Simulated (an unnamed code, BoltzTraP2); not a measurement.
# Band extrema and thermoelectric coefficients of NaGdS2, part 2 of 3

Aim: where do the bands of NaGdS2 have their extrema, how heavy are electrons and holes, and what Seebeck coefficient follows?

unnamed code; DFT PBEsol+U, scalar-relativistic, plane waves, PAW.

So far, gap on the ground-state mesh (eV): step 2 (a first look on a coarse mesh) 1.84.

**3. The cell as tabulated**

The cell keeps its given size, so that the results do not carry the functional's error in volume. The ions relax in it.

The input, input.yaml:

```yaml
crystal:
  lattice:
    - [2.0069, 1.158684, 6.626]
    - [-2.0069, 1.158684, 6.626]
    - [0.0, -2.317369, 6.626]
  atoms:
    - { symbol: Na, position: [1.0, 0.0, 0.0] }
    - { symbol: Gd, position: [0.5, 0.5, 0.5], spin: 7.68 }
    - { symbol: S, position: [0.24332, 0.24332, 0.24332] }
    - { symbol: S, position: [0.75668, 0.75668, 0.75668] }
kpoints:
  mp_grid: { grid: [9, 9, 9] }
hamiltonian:
  xc: pbesol
  hubbard: { sites: [{ species: Gd, l: f, u_eff: 6.0 }] }
scf:
  occupations: { method: gaussian, width: 0.02 }
output:
  forces: true
  stress: true
  eigenvalues: true
  populations: true
  write_density: true
  write_potential: true
  elf: true
  volumetric_format: npy
magnetization:
  spin_polarized: true
relax:
  adjacent_minimum: "off"
  f_tol: 0.001
  max_steps: 60
```

On the command line:

```sh
$ dft run input.yaml --threads 2 --pin off --max-ram 5120MiB --backend cpu --events-out ev --progress --plain --runs-dir out
```

Numbers of over 12 decimals in the logs are rounded to 6 here.

What it wrote:

```text
Warning: output.stress: scf.convergence.dr2_threshold = 1e-9 eV (the default of a walk held to its f_tol) is looser than the 4e-10 eV advised for a printed stress (1e-10 eV for each atom of the cell: 4). What an SCF threshold leaves in a stress goes as its square root, and in the free energy as the threshold itself, and one threshold admits the most on a small cell: [figures from the program's tests cut] Every solve  [...]
[...]
Crystal: 4 atoms, lattice volume = 92.447 Å³
Basis set: ecut = 420 eV, 1799 PW (Γ), FFT grids on a1−a2, a2, −a2+a3, exchange–correlation on 54×96×54 points (8 copies of the dense FFT grid, shifted against one another)
Bands: 29, of which v1, the nominal top of the filled ones, is band 20 counted from 1 (19 counted from 0)
Symmetry: 12 space group operations
[...]
k-points: 85 of 729
[...]
Starting moments: Σ|m| = 7.68 μB on 1 of 4 sites
[...]
SCF iter   1: F=—  HF=-12480.492348 eV  |F-HF|=—  |Δ(HF+E_count)|=         —  Δρ=2.62e-2 (↑2.62e-2 ↓2.54e-2)  dr2=1.72e0  dr2_m=3.11e-1  M=7.000 μB ∫|m|=7.094 μB  β_m=0.30  ethr=3.10e-3  ⟨swp⟩=6.0  Hψ=22882  notcnv=0
[...]
SCF iter   9: F=-12480.877024 eV  HF=-12480.877024 eV  |F-HF|=4.62e-8  |Δ(HF+E_count)|=   1.92e-7  Δρ=4.46e-6 (↑4.27e-6 ↓4.46e-6)  dr2=5.94e-8  dr2_m=8.81e-10  M=7.000 μB ∫|m|=7.186 μB  ethr=2.56e-10  ⟨swp⟩=13.5  Hψ=34955  notcnv=0
SCF 1 converged in 9 iterations: F = -12480.877024 eV  dr2 = 5.94e-8
[...]
relax step   1: F+E_penalty+E_count = -12480.87702443 eV  Δ(F+E_penalty+E_count) = +0.000e0 eV  max|allowed force component| = 1.207e-1 eV/Å  Δτ_max = 0.0000 Å  (9 SCF iters, dr2 threshold 1.00e-7 eV, accepted)
[...]
Starting moments: Σ|m| = 7.68 μB on 1 of 4 sites; this step starts from the density that it was given
[...]
iter 1 solved again at ethr=3.46e-6 eV; its pass at ethr=3.10e-3 eV (dr2=1.35e-3 eV) is discarded
[...]
SCF iter   5: F=-12480.876037 eV  HF=-12480.876037 eV  |F-HF|=7.59e-8  |Δ(HF+E_count)|=   2.50e-7  Δρ=8.80e-6 (↑8.80e-6 ↓8.61e-6)  dr2=1.92e-7  dr2_m=4.17e-9  M=7.000 μB ∫|m|=7.179 μB  ethr=2.34e-9  ⟨swp⟩=14.3  Hψ=36656  notcnv=0
SCF 2 converged in 5 iterations: F = -12480.876037 eV  dr2 = 1.92e-7
relax step   2: F+E_penalty+E_count = -12480.87603675 eV  Δ(F+E_penalty+E_count) = +9.877e-4 eV  max|allowed force component| = 1.506e-1 eV/Å  Δτ_max = 0.0338 Å  (5 SCF iters, dr2 threshold 9.11e-7 eV, rejected (line search))
SCF iter   1: F=—  HF=-12480.878921 eV  |F-HF|=—  |Δ(HF+E_count)|=         —  Δρ=2.38e-4 (↑2.38e-4 ↓2.22e-4)  dr2=4.23e-4  dr2_m=2.94e-6  M=7.000 μB ∫|m|=7.181 μB  β_m=0.30  ethr=1.08e-5  ⟨swp⟩=3.3  Hψ=12409  notcnv=0  defer=356
[...]
SCF iter   5: F=-12480.878846 eV  HF=-12480.878846 eV  |F-HF|=1.91e-8  |Δ(HF+E_count)|=   4.47e-8  Δρ=4.93e-6 (↑4.93e-6 ↓4.85e-6)  dr2=5.98e-8  dr2_m=1.37e-9  M=7.000 μB ∫|m|=7.183 μB  ethr=2.56e-10  ⟨swp⟩=13.5  Hψ=33581  notcnv=0
SCF 3 converged in 5 iterations: F = -12480.878846 eV  dr2 = 5.98e-8
relax step   3: F+E_penalty+E_count = -12480.87884623 eV  Δ(F+E_penalty+E_count) = -1.822e-3 eV  max|allowed force component| = 1.220e-3 eV/Å  Δτ_max = 0.0152 Å  (5 SCF iters, dr2 threshold 1.00e-7 eV, accepted)
[...]
relax step   4: F+E_penalty+E_count = -12480.87884623 eV  Δ(F+E_penalty+E_count) = -6.350e-9 eV  max|allowed force component| = 1.244e-3 eV/Å  Δτ_max = 0.0000 Å  (4 SCF iters, accepted)
SCF iter   1: F=—  HF=-12480.878846 eV  |F-HF|=—  |Δ(HF+E_count)|=         —  Δρ=2.05e-6 (↑2.05e-6 ↓1.90e-6)  dr2=3.09e-8  dr2_m=2.22e-10  M=7.000 μB ∫|m|=7.183 μB  β_m=0.30  ethr=7.53e-10  ⟨swp⟩=2.0  Hψ=9819  notcnv=0
[...]
SCF iter   4: F=-12480.878846 eV  HF=-12480.878846 eV  |F-HF|=1.82e-12  |Δ(HF+E_count)|=  4.73e-11  Δρ=1.28e-7 (↑1.28e-7 ↓1.11e-7)  dr2=4.51e-11  dr2_m=1.23e-12  M=7.000 μB ∫|m|=7.183 μB  ethr=1.10e-12  ⟨swp⟩=6.9  Hψ=25624  notcnv=0
SCF 5 converged in 4 iterations: F = -12480.878846 eV  dr2 = 4.51e-11
relax step   5: F+E_penalty+E_count = -12480.87884643 eV  Δ(F+E_penalty+E_count) = -1.918e-7 eV  max|allowed force component| = 1.618e-6 eV/Å  Δτ_max = 0.0002 Å  (4 SCF iters, accepted)
SCF converged after 4 iterations
Magnetization: 7.0000 μB (23.0000 up, 16.0000 down)
Absolute magnetization: 7.1826 μB (∫|ρ↑−ρ↓|, with the PAW one-centre terms)
[...]
Per-site moments (μB) at R_I (Å): [(-0.00256192, 1.211510), (6.977383, 1.140633), (-0.036689, 1.140633), (-0.036689, 1.140633)]
Free energy (F): -12480.878846 eV
[...]
Internal energy: -12480.878846 eV  (E = F + TS)
E sigma→0 (E₀):  -12480.878846 eV
Fermi energy:    7.424450 eV
[...]
--- Stress (GPa, compression-positive) ---
       -1.091662       0.000000       0.000000
        0.000000      -1.091662      -0.000000
        0.000000      -0.000000      -0.702469
  P = ⅓ Tr σ = -0.9619 GPa (-9.619 kbar)
--- Band table (eV; the first three rows and the last of 170) ---
  k-point 0 ↑: bands = [... 16 lower, -0.2660, 3.0465, 4.5926, 4.5926, 6.3732, 6.4726, 6.4726, 9.5250, ... 5 higher]
  k-point 1 ↑: bands = [... 16 lower, -0.2730, 3.1988, 4.4590, 4.6434, 5.8994, 6.2998, 6.3971, 9.4632, ... 5 higher]
  k-point 2 ↑: bands = [... 16 lower, -0.2892, 3.5613, 4.2967, 4.7393, 4.8677, 5.9949, 6.2152, 9.2337, ... 5 higher]
  k-point 84 ↓: bands = [... 16 lower, 9.9258, 10.4204, 10.4776, 10.8399, 10.8739, 10.8760, 10.9909, 10.9985, ... 5 higher]
Occupation matrices written to <dir>
--- Relaxed structure (5 steps of the walk, 4 accepted, 0 SCFs on fresh bases) ---
  F+E_penalty+E_count = -12480.87884643 eV   max|allowed force component| = 1.618e-6 eV/Å
  atoms:
    - { symbol: Na, position: [1.0, 0.0, 5.551115123125783e-17] }
    - { symbol: Gd, position: [0.5, 0.5, 0.500000] }
    - { symbol: S, position: [0.242561, 0.242561, 0.242561] }
    - { symbol: S, position: [0.757439, 0.757439, 0.757439] }
--- Löwdin populations: 4 sites ---
  site symbol       q [e]    m [muB]
     0     Na      8.3271    -0.0030
     1     Gd     17.4296     7.0868
     2      S      6.5750    -0.0442
     3      S      6.5750    -0.0442
  spilling = 0.002390 (of n_electrons = 39.000000)
```

Run time: 22 s. Hardware: 2 threads of AMD EPYC 9R45, shared host; peak memory 0.86 GiB.

Step by step:

```csv
step,energy less that of the first step (eV),largest force component (eV/Å)
1,0.0000,0.1207
2,0.0010,0.1506
3,-0.0018,0.0012
4,-0.0018,0.0012
5,-0.0018,0.0000
```

Relaxation step 2 was tried and not accepted.

Forces are held to the 12 operations that the run works with; a distortion that breaks them can't arise in this run.

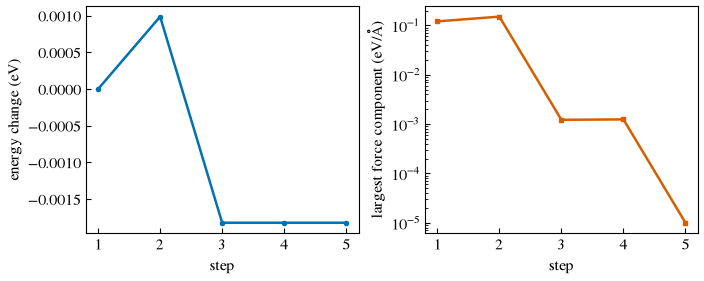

Energy and largest force along the relaxation.

The atoms that moved most (Å):

```csv
atom,dx,dy,dz,length
S3,0.000,0.000,-0.015,0.015
S4,0.000,0.000,0.015,0.015
```

Final coordinates:

```xyz
4
Lattice="2.0069 1.1587 6.6260 -2.0069 1.1587 6.6260 0.0000 -2.3174 6.6260" Properties=species:S:1:pos:R:3 pbc="T T T"
Na    2.0069    1.1587    6.6260
Gd    0.0000    0.0000    9.9390
S     0.0000    0.0000    4.8216
S     0.0000    0.0000   15.0564
```

This step gave:

- free energy: -12480.8788 eV
- absolute magnetization: 7.183 μB
- site moments: -0.002562, 6.977, -0.03669, -0.03669 μB
- pressure: -0.9619 GPa
- energy per atom: -3120.2197 eV
- gap by spin: 1.904, 2.548 eV
- CBM k: 0.1111, -0.4444, -0.4444
- gap on the ground-state mesh: 1.904 eV
- direct gap on the ground-state mesh: 2.686 eV

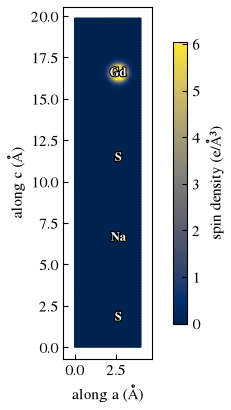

Spin density in the ac plane of the conventional cell at fractional y = 0.333, with atoms of Na and Gd and S within 0.2 Å of it.

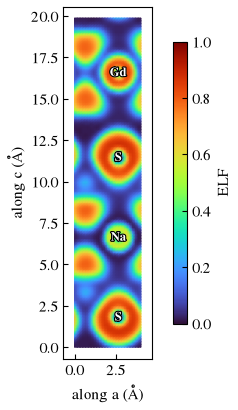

ELF in the ac plane of the conventional cell at fractional y = 0.333, with atoms of Na and Gd and S within 0.2 Å of it. It is the smooth field of the valence electrons, not physical close to the nuclei.

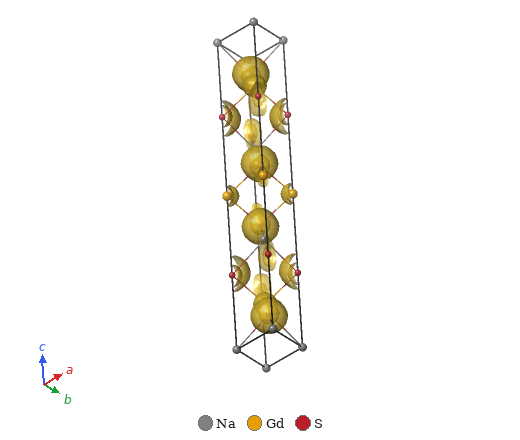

Surface of ELF = 0.8. Bonds to atoms that aren't drawn are left out.

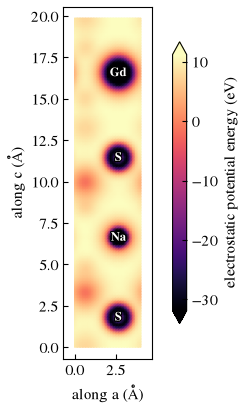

Electrostatic potential energy in the ac plane of the conventional cell at fractional y = 0.333, with atoms of Na and Gd and S within 0.2 Å of it. With pseudopotentials it is smooth inside the atoms' cores, unlike the true potential.

**4. Bands over the whole zone**

A mesh of 18×18×18 points at fixed density shows where the extrema lie and feeds the interpolation.

The input, input.yaml:

```yaml
crystal:
  lattice:
    - [2.0069000676, 1.1586841276, 6.6260000291]
    - [-2.0069000676, 1.1586841276, 6.6260000291]
    - [0.0, -2.3173687552, 6.6259999417]
  atoms:
    - { symbol: Na, position: [1.0, 0.0, 0.0] }
    - { symbol: Gd, position: [0.5, 0.5, 0.5], spin: 7.68 }
    - { symbol: S, position: [0.242561256, 0.242561256, 0.242561256] }
    - { symbol: S, position: [0.757438744, 0.757438744, 0.757438744] }
kpoints:
  mp_grid: { grid: [9, 9, 9] }
  band_path:
    path:
      - [[0.0, 0.0, 0.0], [0.5, 0.5, 0.5], [0.81294714, 0.18705286, 0.5]]
      - [[0.5, -0.18705286, 0.18705286], [0.5, 0.0, 0.0], [0.0, 0.0, 0.0], [0.34352643, -0.34352643, 0.0]]
      - [[0.65647357, 0.0, 0.34352643], [0.5, 0.0, 0.5], [0.0, 0.0, 0.0]]
    npoints: 8
hamiltonian:
  xc: pbesol
  hubbard: { sites: [{ species: Gd, l: f, u_eff: 6.0 }] }
scf:
  occupations: { method: gaussian, width: 0.01 }
  n_extra_bands: 10
output:
  eigenvalues: true
  populations: true
  boltztrap: { nscf_kmesh: [18, 18, 18] }
magnetization:
  spin_polarized: true
checkpoint:
  read: start.run
  write: ck
  compress: false
  write_wavefunctions: false
  write_every: 100000
```

What it wrote:

```text
Warning: checkpoint.read: basis.xc_grid differs: saved 2, current 1 (points along each axis for each point of the dense box; where the key is left out runs that use forces, runs that use the stress, dielectric runs by a finite field, finite-displacement phonons, runs of phonons.displacement_patterns under a GGA or a meta-GGA, phonons by method: dfpt, dielectric runs by the response, runs on support functions, runs on [...]
Warning: checkpoint.read: basis.fft_grid_basis: the saved state records [[1, -1, 0], [0, 1, 0], [0, -1, 1]]; without it this run's FFT boxes would lie on [[1, 0, -1], [0, 1, -1], [0, 0, 1]]; this run lays them on the saved basis, on which the saved density and orbitals are stored
[...]
Crystal: 4 atoms, lattice volume = 92.447 Å³
Basis set: ecut = 420 eV, 1799 PW (Γ), FFT grids on a1−a2, a2, −a2+a3
Bands: 30, of which v1, the nominal top of the filled ones, is band 20 counted from 1 (19 counted from 0)
Symmetry: 12 space group operations
[...]
k-points: 85 of 729
[...]
SCF iter   2: F=-12480.878902 eV  HF=-12480.878902 eV  |F-HF|=6.18e-11  |Δ(HF+E_count)|=   1.41e-9  Δρ=2.48e-7 (↑2.43e-7 ↓2.48e-7)  dr2=1.29e-10  dr2_m=6.99e-13  M=7.000 μB ∫|m|=7.183 μB  ethr=1.00e-12  ⟨swp⟩=5.4  Hψ=16127  notcnv=0
SCF 1 converged in 2 iterations: F = -12480.878902 eV  dr2 = 1.29e-10
[...]
NSCF: frozen V_eff on 59 k-points
[...]
SCF converged after 2 iterations
Magnetization: 7.0000 μB (23.0000 up, 16.0000 down)
Absolute magnetization: 7.1826 μB (∫|ρ↑−ρ↓|, with the PAW one-centre terms)
[...]
Per-site moments (μB) at R_I (Å): [(-0.00256196, 1.211510), (6.977383, 1.140633), (-0.036689, 1.140633), (-0.036689, 1.140633)]
Free energy (F): -12480.878902 eV
[...]
Internal energy: -12480.878902 eV  (E = F + TS)
E sigma→0 (E₀):  -12480.878902 eV
Fermi energy:    7.424543 eV
[...]
--- Band table (eV; the first three rows and the last of 170) ---
  k-point 0 ↑: bands = [... 16 lower, -0.2660, 3.0465, 4.5926, 4.5926, 6.3732, 6.4726, 6.4726, 9.5250, ... 6 higher]
  k-point 1 ↑: bands = [... 16 lower, -0.2730, 3.1988, 4.4590, 4.6434, 5.8994, 6.2998, 6.3971, 9.4632, ... 6 higher]
  k-point 2 ↑: bands = [... 16 lower, -0.2892, 3.5613, 4.2967, 4.7393, 4.8677, 5.9949, 6.2152, 9.2337, ... 6 higher]
  k-point 84 ↓: bands = [... 16 lower, 9.9259, 10.4204, 10.4776, 10.8399, 10.8739, 10.8760, 10.9909, 10.9985, ... 6 higher]
Occupation matrices written to <dir>
--- Löwdin populations: 4 sites ---
  site symbol       q [e]    m [muB]
     0     Na      8.3271    -0.0030
     1     Gd     17.4296     7.0868
     2      S      6.5750    -0.0442
     3      S      6.5750    -0.0442
  spilling = 0.002390 (of n_electrons = 39.000000)
```

Wall time 22 s (2 threads); peak memory 2 GiB; 43 s of CPU time.

This step gave:

| Quantity | Value |
| --- | --- |
| free energy | -12480.8789 eV |

The electronic bands at the labelled points (eV, zero at the Fermi level of the run; # counts the bands kept):

```csv
point,up #4,up #5,up #6,up #7,down #4,down #5,down #6,down #7
Γ,-1.05,-0.95,-0.95,2.10,-1.29,-1.16,-1.16,2.77
T,-2.43,-1.06,-1.06,2.14,-2.63,-1.26,-1.26,2.83
H2,-2.66,-2.27,-1.90,2.40,-2.60,-2.21,-1.85,2.68
jump to H0,-2.66,-2.27,-1.90,2.40,-2.60,-2.21,-1.85,2.68
L,-2.71,-2.02,-1.62,1.41,-2.60,-2.02,-1.67,1.91
Γ,-1.05,-0.95,-0.95,2.10,-1.29,-1.16,-1.16,2.77
S0,-2.60,-2.33,-1.94,2.44,-2.54,-2.27,-1.89,2.71
jump to S2,-2.60,-2.33,-1.94,2.44,-2.54,-2.27,-1.89,2.71
F,-2.37,-1.75,-1.75,0.92,-2.27,-1.84,-1.80,1.36
Γ,-1.05,-0.95,-0.95,2.10,-1.29,-1.16,-1.16,2.77
```

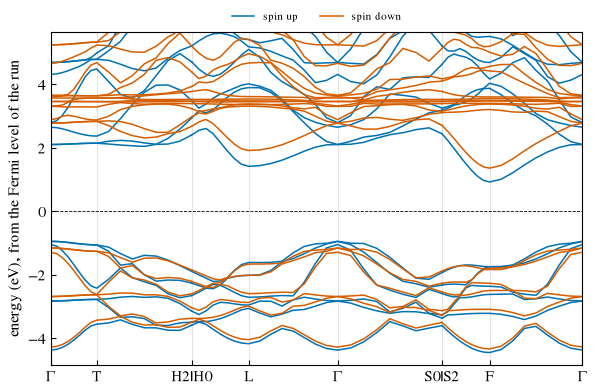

Electronic bands along the path; the two colours are the two spins.

No band crosses the Fermi level on this path.

**5. Curvature at the band edges**

Central differences along 13 directions give the curvature at each extremum. Two step lengths are used, which the caption names.

input.yaml, the sections that differ from step 4:

```yaml
kpoints:
  mp_grid: { grid: [9, 9, 9] }
output:
  eigenvalues: true
  populations: true
  eigenstates:
    kpoints:
      - [0.0, -0.5, -0.5]
      - [0.002555265, -0.502555265, -0.5]
      - [0.001475282, -0.498524718, -0.502950566]
      - [0.008436485, -0.491563515, -0.491563515]
      - [0.002850027, -0.500763663, -0.502086365]
      - [0.000763663, -0.502850027, -0.497913635]
      - [0.007772341, -0.495841349, -0.494034504]
      - [-0.004158651, -0.507772341, -0.505965496]
      [... 98 more points cut here ...]
# crystal, hamiltonian, scf, magnetization, checkpoint: as in step 4
```

What it wrote:

```text
[...]
Crystal: 4 atoms, lattice volume = 92.447 Å³
Basis set: ecut = 420 eV, 1799 PW (Γ), FFT grids on a1−a2, a2, −a2+a3
Bands: 30, of which v1, the nominal top of the filled ones, is band 20 counted from 1 (19 counted from 0)
Symmetry: 12 space group operations
[...]
k-points: 85 of 729
[...]
SCF iter   2: F=-12480.878902 eV  HF=-12480.878902 eV  |F-HF|=6.18e-11  |Δ(HF+E_count)|=   1.41e-9  Δρ=2.48e-7 (↑2.43e-7 ↓2.48e-7)  dr2=1.29e-10  dr2_m=6.99e-13  M=7.000 μB ∫|m|=7.183 μB  ethr=1.00e-12  ⟨swp⟩=5.4  Hψ=16127  notcnv=0
SCF 1 converged in 2 iterations: F = -12480.878902 eV  dr2 = 1.29e-10
[...]
SCF converged after 2 iterations
Magnetization: 7.0000 μB (23.0000 up, 16.0000 down)
Absolute magnetization: 7.1826 μB (∫|ρ↑−ρ↓|, with the PAW one-centre terms)
[...]
Per-site moments (μB) at R_I (Å): [(-0.00256196, 1.211510), (6.977383, 1.140633), (-0.036689, 1.140633), (-0.036689, 1.140633)]
Free energy (F): -12480.878902 eV
[...]
Internal energy: -12480.878902 eV  (E = F + TS)
E sigma→0 (E₀):  -12480.878902 eV
Fermi energy:    7.424543 eV
[...]
--- Band table (eV; the first three rows and the last of 170) ---
  k-point 0 ↑: bands = [... 16 lower, -0.2660, 3.0465, 4.5926, 4.5926, 6.3732, 6.4726, 6.4726, 9.5250, ... 6 higher]
  k-point 1 ↑: bands = [... 16 lower, -0.2730, 3.1988, 4.4590, 4.6434, 5.8994, 6.2998, 6.3971, 9.4632, ... 6 higher]
  k-point 2 ↑: bands = [... 16 lower, -0.2892, 3.5613, 4.2967, 4.7393, 4.8677, 5.9949, 6.2152, 9.2337, ... 6 higher]
  k-point 84 ↓: bands = [... 16 lower, 9.9259, 10.4204, 10.4776, 10.8399, 10.8739, 10.8760, 10.9909, 10.9985, ... 6 higher]
Occupation matrices written to <dir>
--- Löwdin populations: 4 sites ---
  site symbol       q [e]    m [muB]
     0     Na      8.3271    -0.0030
     1     Gd     17.4296     7.0868
     2      S      6.5750    -0.0442
     3      S      6.5750    -0.0442
  spilling = 0.002390 (of n_electrons = 39.000000)
```

Run time: 7.2 s. Hardware: 2 threads; peak memory 0.76 GiB; 14 s of CPU time.

This step gave:

* gap: 1.873 eV
* least direct gap at the extrema: 2.672 eV

Principal masses from central differences at 0.008 and 0.03 1/Å; none where several bands meet, where no mass tensor could be fitted or where the gap at the point is too small for a parabola. Band extrema:

```csv
band,point,k1,k2,k3,valleys in the zone,degeneracy,E - E_VBM (eV),direct gap there (eV),m1 (m_e),m2 (m_e),m3 (m_e),DOS mass of one valley (m_e),conductivity mass (m_e),non-parabolicity (1/eV)
conduction,F,0,-0.5,-0.5,3,1,1.873,2.672,0.294,0.465,1.84,0.632,0.492,-
valence,Γ,0,0,0,1,2,0,3.053,-,-,-,-,-,-
```

Cartesian directions of the cell. Directional masses, by row:

```csv
band,point,branch from the edge,offset from the edge (eV),m along 100 (m_e),m along 010 (m_e),m along 001 (m_e),m along 110 (m_e),m along 101 (m_e),m along 011 (m_e),m along 111 (m_e)
conduction,F,1,0,0.578,0.353,0.657,0.779,1.05,0.549,1.49
valence,Γ,1,0,0.795,0.794,3.13,0.794,1.27,1.43,0.994
valence,Γ,2,0,0.22,0.22,3.13,0.22,0.41,0.396,0.324
valence,Γ,3,0.0993,-,-,0.268,-,0.61,0.605,1.08
```

Band alignment, in eV, zero at the valence-band maximum:

```csv
,energy (eV)
conduction F,1.87
valence Γ,0.00
valence Γ,0.00
valence Γ,-0.10
```

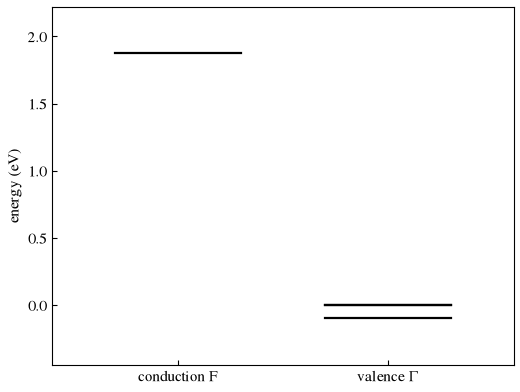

Band alignment.

The refined gap is 1.873 eV, 31 meV under the value on the ground-state mesh, which misses an extremum. Spin–orbit coupling is left out, and with these heavy atoms it can move the edges and change the masses.

[end of part 2 of 3]

[Launcher and loader lines and one remark on files are left out of these logs.]

[Logs are printed without paths, hosts, clocks, repeated set-up lines and the standing remarks that a program may print on its own settings, such as how far it seeks lower states.]

[Hosts, paths, dates, database ids (printed as entryN), source tags and the programs' standing remarks are cut or masked in the printed files.]
